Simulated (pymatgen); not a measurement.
# X-ray and neutron powder patterns of RhSb₃

RhSb₃, cubic, space group Im3̄ (No. 204); a = 9.232 Å. Both patterns were computed from this one structure by kinematic theory, for Cu Kα radiation (1.5418 Å) and neutrons of 2.0775 Å (nuclear scattering alone). The axis Q = 4π sin θ/λ doesn’t depend on the wavelength, so lines of the same planes stand at the same place.

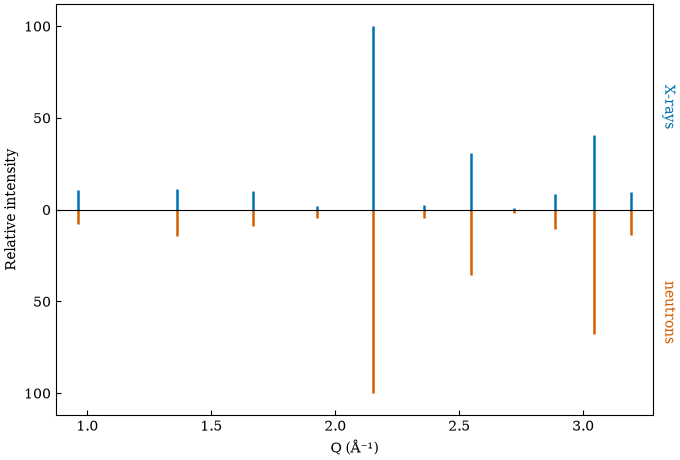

(301), at d = 2.920 Å, is the strongest line with both in the range shown. (420) goes from 41 % with X-rays to 68 % with neutrons. X-rays scatter from electrons, so Sb with 51 of them outweighs Rh with 45, and the atoms' scattering falls off towards high Q. Neutrons scatter from nuclei, without such a fall-off, and with scattering lengths that have nothing to do with the number of electrons: 5.6 fm for Sb and 5.9 fm for Rh. The X-ray pattern was computed with the atoms at rest, the neutron pattern with B factors of 1.0 to 1.4 Å². Both patterns are scaled to their strongest line in the range shown; lines under about 0.5 % are missing.

Wall times of the underlying runs (pymatgen, Sb3Rh), all on 1 thread of AMD EPYC 9R45 (Zen 5), shared host:

| run | wall time |
| --- | --- |
| X-ray powder pattern | 1.1 s |
| neutron powder pattern | 1.2 s |
